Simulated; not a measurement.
## Geometry relaxation of ThPt2B2C (part 1 of 2)

- system: ThPt2B2C (I4/mmm, 6 atoms in the cell)
- method: DFT PBE, scalar-relativistic, plane waves, PAW, no spin polarisation

The structure derives from a Materials Project entry. Figures and captions count atoms from 1; the log counts them from 0 in places.

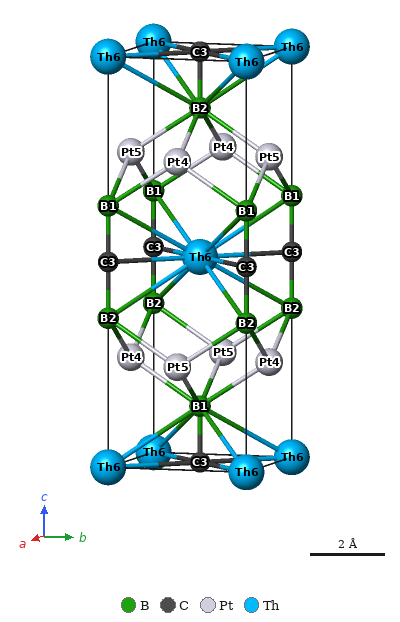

Figure 1. The starting structure (ball-and-stick view of the cell 2 times as large as that of the calculation, set on its symmetry axes, seen slightly off an axis; atoms are numbered from 1 in the order of the input).

**The input**
```yaml
crystal:
  lattice:
    - [-1.9800872575, 1.9800872575, 5.6216493099]
    - [1.9800872575, -1.9800872575, 5.6216493099]
    - [1.9800872575, 1.9800872575, -5.6216493099]
  atoms:
    - { symbol: B, position: [0.636772, 0.636772, 0.0] }
    - { symbol: B, position: [0.363228, 0.363228, 0.0] }
    - { symbol: C, position: [0.5, 0.5, 0.0] }
    - { symbol: Pt, position: [0.25, 0.75, 0.5] }
    - { symbol: Pt, position: [0.75, 0.25, 0.5] }
    - { symbol: Th, position: [0.0, 0.0, 0.0] }
basis:
  ecutwfc: 420
  ecutrho_ratio: 4
kpoints:
  mp_grid: { grid: [6, 6, 6] }
hamiltonian:
  xc: pbe
scf:
  occupations: { method: gaussian, width: 0.05 }
output:
  forces: true
  stress: true
  eigenvalues: true
relax:
  f_tol: 0.04
  max_steps: 40
  cell: { stress_tol: 0.4, fix: [volume] }
```

Run on 8 threads of Arm Neoverse V1, 24 GiB of memory available, shared host.

Launch command:
```bash
dft run input.yaml --threads 8 --pin off --max-ram 12288MiB --backend cpu --events-out ev --progress --plain --runs-dir out
```

**The program's output**
```
basis.fft_grid_basis auto: the FFT boxes are laid along the combinations [[1, 0, 1], [0, 1, 1], [0, 0, 1]] of the cell's own vectors, 3.960, 3.960 and 6.280 Å long. The dense box has 27×27×45 points. Along the cell's own vectors, as sized, it would have 45×45×45, 2.78 times as many. Of the 16 symmetry operations that the crystal satisfies within crystal.symmetry.tolerance (time reversal apart; of a slab, those that keep its plane) the dense box along the cell's own vectors carries 16, and the one as laid loses 12 of those. basis.fft_grid_basis: typed keeps the cell's own vectors: state it where this run's energies or levels are differenced outside the engine with another run's, or held beside a run that keeps those vectors.
Engine: dft, aarch64-unknown-linux-gnu
Pseudopotentials: kind: paw
Pseudopotential: B, paw, valence charge 3, recommended cutoff 420 eV (normal), B.paw
Pseudopotential: C, paw, valence charge 4, recommended cutoff 420 eV (normal), C.paw
Pseudopotential: Pt, paw, valence charge 18, recommended cutoff 420 eV (normal), Pt.paw
Pseudopotential: Th, paw, valence charge 12, recommended cutoff 420 eV (normal), Th.paw
Functional definition: PBE
  parameter kappa = 0.804
  parameter beta = 0.06672455060314922
  exchange = pbe_x(kappa = kappa, mu = beta*pi^2/3)
  correlation = pbe_c(beta = beta)
Crystal: 6 atoms, lattice volume = 88.164 Å³
Basis set: ecut = 420 eV, 1695 PW (Γ), FFT grids on a1+a3, a2+a3, a3, exchange–correlation on 54×54×90 points (8 copies of the dense FFT grid, shifted against one another)
Bands: 35, of which v1, the nominal top of the filled ones, is band 29 counted from 1 (28 counted from 0)
Symmetry: 16 space group operations
Space group: I4/mmm (ITA 139), of the structure as read, at distance tolerance 4.5e-5 Å
k-points: 30 of 216
Non-local potential: B, projectors of the file, l = 0: 2, l = 1: 2, l = 2: 1
Non-local potential: C, projectors of the file, l = 0: 2, l = 1: 2, l = 2: 1
Non-local potential: Pt, projectors of the file, l = 0: 3, l = 1: 2, l = 2: 2, l = 3: 1
Non-local potential: Th, projectors of the file, l = 0: 3, l = 1: 2, l = 2: 2, l = 3: 3
PAW form: soft (Blöchl's): semilocal exchange-correlation on the pseudo side does not see the compensation charge
PAW one-centre angular grid: B, 110 points (default); XC on 64 Gauss nodes
PAW one-centre angular grid: C, 110 points (default); XC on 64 Gauss nodes
PAW one-centre angular grid: Pt, 590 points (default); XC on 64 Gauss nodes
PAW one-centre angular grid: Th, 590 points (default); XC on 64 Gauss nodes
Initial density: superposition of atomic densities (neutral atoms: chi_scale 0, normalization atom), corrected by the library's trained network
Initial wavefunctions: pseudopotential atomic-orbital guess
Functional: x = pbe(κ = 0.804, μ = 0.2195149727645171), c = pbe(β = 0.06672455060314922)
SCF iter   1: F=—  HF=-38845.881698 eV  |F-HF|=—  |Δ(HF+E_count)|=         —  Δρ=4.50e-3  dr2=9.35e-3  ethr=1.77e-3  ⟨swp⟩=5.0  Hψ=3796  notcnv=0
preconditioner: auto → Kerker (q_TF=auto, 2.544 Å⁻¹)  [metal: Δε(μ)=0.047 eV  Ē_g=8.174 eV  σ=0.050 eV  W_gap=0.49  n_scr=32 (ndim 8)  ℏωp=25.0 eV  f_vac=0.000  D(μ)=3.77/eV (n_scr^D=32)]
SCF iter   2: F=—  HF=-38845.882930 eV  |F-HF|=—  |Δ(HF+E_count)|=   1.23e-3  Δρ=2.52e-3  dr2=2.94e-3  ethr=1.61e-5  ⟨swp⟩=2.2  Hψ=1788  notcnv=0
SCF iter   3: F=—  HF=-38845.883401 eV  |F-HF|=—  |Δ(HF+E_count)|=   4.71e-4  Δρ=7.28e-4  dr2=5.21e-4  ethr=5.07e-6  ⟨swp⟩=2.2  Hψ=1542  notcnv=0  defer=2
SCF iter   4: F=—  HF=-38845.883352 eV  |F-HF|=—  |Δ(HF+E_count)|=   4.95e-5  Δρ=1.76e-4  dr2=2.18e-5  ethr=8.99e-7  ⟨swp⟩=2.1  Hψ=1433  notcnv=0  defer=2
SCF iter   5: F=—  HF=-38845.883364 eV  |F-HF|=—  |Δ(HF+E_count)|=   1.28e-5  Δρ=4.49e-5  dr2=2.22e-6  ethr=3.76e-8  ⟨swp⟩=2.0  Hψ=1475  notcnv=0  defer=2
SCF iter   6: F=—  HF=-38845.883364 eV  |F-HF|=—  |Δ(HF+E_count)|=   1.80e-8  Δρ=1.53e-5  dr2=2.95e-7  ethr=3.83e-9  ⟨swp⟩=2.0  Hψ=1488  notcnv=0  defer=1
SCF iter   7: F=-38845.883364 eV  HF=-38845.883364 eV  |F-HF|=6.98e-9  |Δ(HF+E_count)|=   7.32e-9  Δρ=3.86e-6  dr2=1.46e-8  ethr=1.72e-10  ⟨swp⟩=8.9  Hψ=4294  notcnv=0
SCF 1 converged in 7 iterations: F = -38845.883364 eV  dr2 = 1.46e-8
  greatest PAW one-centre occupation: 1.000 electrons in one spin orbital (limit 2), on the Pt atom at site 4 (counted from 0), in its partial waves of l = 0
relax step   1: F+E_penalty+E_count = -38845.88336432 eV  Δ(F+E_penalty+E_count) = +0.000e0 eV  max|allowed force component| = 4.084e-1 eV/Å  Δτ_max = 0.0000 Å  P = -16.359 GPa  Ω = 88.164 Å³  fix = [volume]  reactions: volume -16.359 GPa  (7 SCF iters, dr2 threshold 1.00e-7 eV, accepted)
Initial density: handed on by an earlier stage of this run
Initial wavefunctions: those handed on with the density
iter 1 solved again at ethr=2.53e-6 eV; its pass at ethr=3.10e-3 eV (dr2=1.47e-3 eV) is discarded
SCF iter   1: F=—  HF=-38845.889871 eV  |F-HF|=—  |Δ(HF+E_count)|=         —  Δρ=1.39e-3  dr2=1.59e-3  ethr=2.53e-6  ⟨swp⟩=2.5  Hψ=5223  notcnv=0
preconditioner: auto → Kerker (q_TF=auto, 2.544 Å⁻¹)  [metal: Δε(μ)=0.015 eV  Ē_g=8.193 eV  σ=0.050 eV  W_gap=0.17  n_scr=32 (ndim 8)  ℏωp=25.0 eV  f_vac=0.000  D(μ)=4.29/eV (n_scr^D=32)]
SCF iter   2: F=—  HF=-38845.889528 eV  |F-HF|=—  |Δ(HF+E_count)|=   3.42e-4  Δρ=6.96e-4  dr2=3.23e-4  ethr=2.53e-6  ⟨swp⟩=2.0  Hψ=1544  notcnv=0
SCF iter   3: F=—  HF=-38845.889430 eV  |F-HF|=—  |Δ(HF+E_count)|=   9.86e-5  Δρ=1.55e-4  dr2=2.16e-5  ethr=5.56e-7  ⟨swp⟩=2.0  Hψ=1455  notcnv=0
SCF iter   4: F=—  HF=-38845.889425 eV  |F-HF|=—  |Δ(HF+E_count)|=   5.16e-6  Δρ=4.45e-5  dr2=2.06e-6  ethr=3.72e-8  ⟨swp⟩=2.0  Hψ=1553  notcnv=0
SCF iter   5: F=-38845.889424 eV  HF=-38845.889424 eV  |F-HF|=3.52e-7  |Δ(HF+E_count)|=   1.38e-7  Δρ=1.97e-5  dr2=5.49e-7  ethr=1.03e-9  ⟨swp⟩=6.6  Hψ=4288  notcnv=0
SCF 2 converged in 5 iterations: F = -38845.889424 eV  dr2 = 5.49e-7
relax step   2: F+E_penalty+E_count = -38845.88942410 eV  Δ(F+E_penalty+E_count) = -6.060e-3 eV  max|allowed force component| = 2.572e-1 eV/Å  Δτ_max = 0.0042 Å  P = -16.203 GPa  Ω = 88.164 Å³  energy of the carried Pulay correction = +2.588e-17 eV  fix = [volume]  reactions: volume -16.203 GPa  (5 SCF iters, dr2 threshold 6.00e-7 eV, accepted)
iter 1 solved again at ethr=1.33e-5 eV; its pass at ethr=3.10e-3 eV (dr2=7.74e-3 eV) is discarded
SCF iter   1: F=—  HF=-38845.894105 eV  |F-HF|=—  |Δ(HF+E_count)|=         —  Δρ=2.76e-3  dr2=7.76e-3  ethr=1.33e-5  ⟨swp⟩=1.1  Hψ=4228  notcnv=0
preconditioner: auto → Kerker (q_TF=auto, 2.544 Å⁻¹)  [metal: Δε(μ)=0.014 eV  Ē_g=8.188 eV  σ=0.050 eV  W_gap=0.16  n_scr=32 (ndim 8)  ℏωp=25.0 eV  f_vac=0.000  D(μ)=4.81/eV (n_scr^D=32)]
SCF iter   2: F=—  HF=-38845.892519 eV  |F-HF|=—  |Δ(HF+E_count)|=   1.59e-3  Δρ=1.13e-3  dr2=9.09e-4  ethr=1.33e-5  ⟨swp⟩=2.0  Hψ=1550  notcnv=0
SCF iter   3: F=—  HF=-38845.892303 eV  |F-HF|=—  |Δ(HF+E_count)|=   2.16e-4  Δρ=3.10e-4  dr2=6.90e-5  ethr=1.57e-6  ⟨swp⟩=2.0  Hψ=1556  notcnv=0
SCF iter   4: F=—  HF=-38845.892283 eV  |F-HF|=—  |Δ(HF+E_count)|=   2.03e-5  Δρ=5.10e-5  dr2=3.30e-6  ethr=1.19e-7  ⟨swp⟩=2.0  Hψ=1602  notcnv=0
SCF iter   5: F=—  HF=-38845.892282 eV  |F-HF|=—  |Δ(HF+E_count)|=   3.62e-7  Δρ=3.04e-5  dr2=2.10e-6  ethr=1.03e-9  ⟨swp⟩=7.0  Hψ=4638  notcnv=0
SCF iter   6: F=-38845.892282 eV  HF=-38845.892282 eV  |F-HF|=4.09e-8  |Δ(HF+E_count)|=   2.45e-7  Δρ=7.80e-6  dr2=7.19e-8  ethr=1.03e-9  ⟨swp⟩=2.9  Hψ=3652  notcnv=0
SCF 3 converged in 6 iterations: F = -38845.892282 eV  dr2 = 7.19e-8
relax step   3: F+E_penalty+E_count = -38845.89228212 eV  Δ(F+E_penalty+E_count) = -2.858e-3 eV  max|allowed force component| = 5.573e-2 eV/Å  Δτ_max = 0.0145 Å  P = -15.900 GPa  Ω = 88.164 Å³  fix = [volume]  reactions: volume -15.900 GPa  (6 SCF iters, dr2 threshold 6.00e-7 eV, accepted)
iter 1 solved again at ethr=7.56e-7 eV; its pass at ethr=3.10e-3 eV (dr2=4.38e-4 eV) is discarded
SCF iter   1: F=—  HF=-38845.892571 eV  |F-HF|=—  |Δ(HF+E_count)|=         —  Δρ=6.31e-4  dr2=4.10e-4  ethr=7.56e-7  ⟨swp⟩=2.0  Hψ=4974  notcnv=0
preconditioner: auto → Kerker (q_TF=auto, 2.544 Å⁻¹)  [metal: Δε(μ)=0.010 eV  Ē_g=8.171 eV  σ=0.050 eV  W_gap=0.12  n_scr=32 (ndim 8)  ℏωp=25.0 eV  f_vac=0.000  D(μ)=4.60/eV (n_scr^D=32)]
SCF iter   2: F=—  HF=-38845.892494 eV  |F-HF|=—  |Δ(HF+E_count)|=   7.64e-5  Δρ=2.32e-4  dr2=3.71e-5  ethr=7.07e-7  ⟨swp⟩=2.0  Hψ=1557  notcnv=0
SCF iter   3: F=—  HF=-38845.892494 eV  |F-HF|=—  |Δ(HF+E_count)|=   8.12e-7  Δρ=7.45e-5  dr2=3.37e-6  ethr=6.39e-8  ⟨swp⟩=2.0  Hψ=1554  notcnv=0
SCF iter   4: F=—  HF=-38845.892493 eV  |F-HF|=—  |Δ(HF+E_count)|=   3.41e-7  Δρ=1.19e-5  dr2=1.94e-7  ethr=3.35e-10  ⟨swp⟩=3.5  Hψ=4399  notcnv=0
SCF iter   5: F=-38845.892493 eV  HF=-38845.892493 eV  |F-HF|=8.69e-8  |Δ(HF+E_count)|=   2.13e-8  Δρ=6.95e-6  dr2=1.03e-7  ethr=3.35e-10  ⟨swp⟩=4.0  Hψ=3275  notcnv=0
SCF 4 converged in 5 iterations: F = -38845.892493 eV  dr2 = 1.03e-7
relax step   4: F+E_penalty+E_count = -38845.89249318 eV  Δ(F+E_penalty+E_count) = -2.111e-4 eV  max|allowed force component| = 8.344e-4 eV/Å  Δτ_max = 0.0038 Å  P = -15.951 GPa  Ω = 88.164 Å³  fix = [volume]  reactions: volume -15.951 GPa  (5 SCF iters, dr2 threshold 1.94e-7 eV, accepted)
Initial wavefunctions: pseudopotential atomic-orbital guess (no wavefunctions were taken with the density)
iter 1 solved again at ethr=6.60e-8 eV; its pass at ethr=3.10e-3 eV (dr2=3.83e-5 eV) is discarded
SCF iter   1: F=—  HF=-38845.892488 eV  |F-HF|=—  |Δ(HF+E_count)|=         —  Δρ=1.46e-5  dr2=1.30e-7  ethr=6.60e-8  ⟨swp⟩=4.2  Hψ=6875  notcnv=0
preconditioner: auto → Kerker (q_TF=auto, 2.544 Å⁻¹)  [metal: Δε(μ)=0.013 eV  Ē_g=8.175 eV  σ=0.050 eV  W_gap=0.15  n_scr=32 (ndim 8)  ℏωp=25.0 eV  f_vac=0.000  D(μ)=4.64/eV (n_scr^D=32)]
SCF iter   2: F=—  HF=-38845.892495 eV  |F-HF|=—  |Δ(HF+E_count)|=   6.71e-6  Δρ=7.34e-6  dr2=1.90e-8  ethr=2.25e-10  ⟨swp⟩=2.3  Hψ=1887  notcnv=0
SCF iter   3: F=—  HF=-38845.892495 eV  |F-HF|=—  |Δ(HF+E_count)|=   1.53e-8  Δρ=2.88e-6  dr2=8.05e-9  ethr=6.62e-12  ⟨swp⟩=7.4  Hψ=4576  notcnv=0
SCF iter   4: F=-38845.892495 eV  HF=-38845.892495 eV  |F-HF|=1.24e-10  |Δ(HF+E_count)|=   1.11e-9  Δρ=7.81e-7  dr2=5.00e-10  ethr=6.62e-12  ⟨swp⟩=4.1  Hψ=3373  notcnv=0
SCF 5 converged in 4 iterations: F = -38845.892495 eV  dr2 = 5.00e-10
relax step   5: F+E_penalty+E_count = -38845.89249498 eV  Δ(F+E_penalty+E_count) = -1.801e-6 eV  max|allowed force component| = 9.766e-4 eV/Å  Δτ_max = 0.0000 Å  P = -15.953 GPa  Ω = 88.164 Å³  fix = [volume]  reactions: volume -15.953 GPa  stress off target by 2.87e-2 GPa on what of the cell is left free  SCF on the basis re-selected at this cell (its energy is not comparable with the rows above)  (4 SCF iters)
```

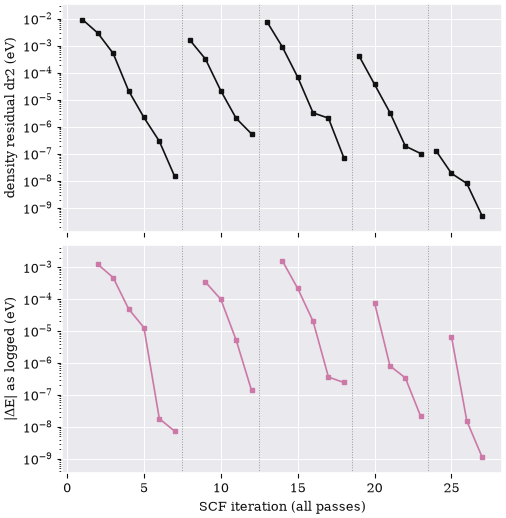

Figure 2. Convergence of the self-consistent field: density residual dr2 and size of the energy change against the SCF iteration. The dotted lines part the SCF passes of the relaxation: geometry steps, rejected trials and re-solves on a re-selected basis. The 5 passes take 4 to 7 iterations each, 27 in all.

Time and hardware: the PBE fixed-volume relaxation behind this (6 atoms in its input) took 5.3 s on 8 threads of Arm Neoverse V1. The machine was shared with other jobs. The program was a development build.
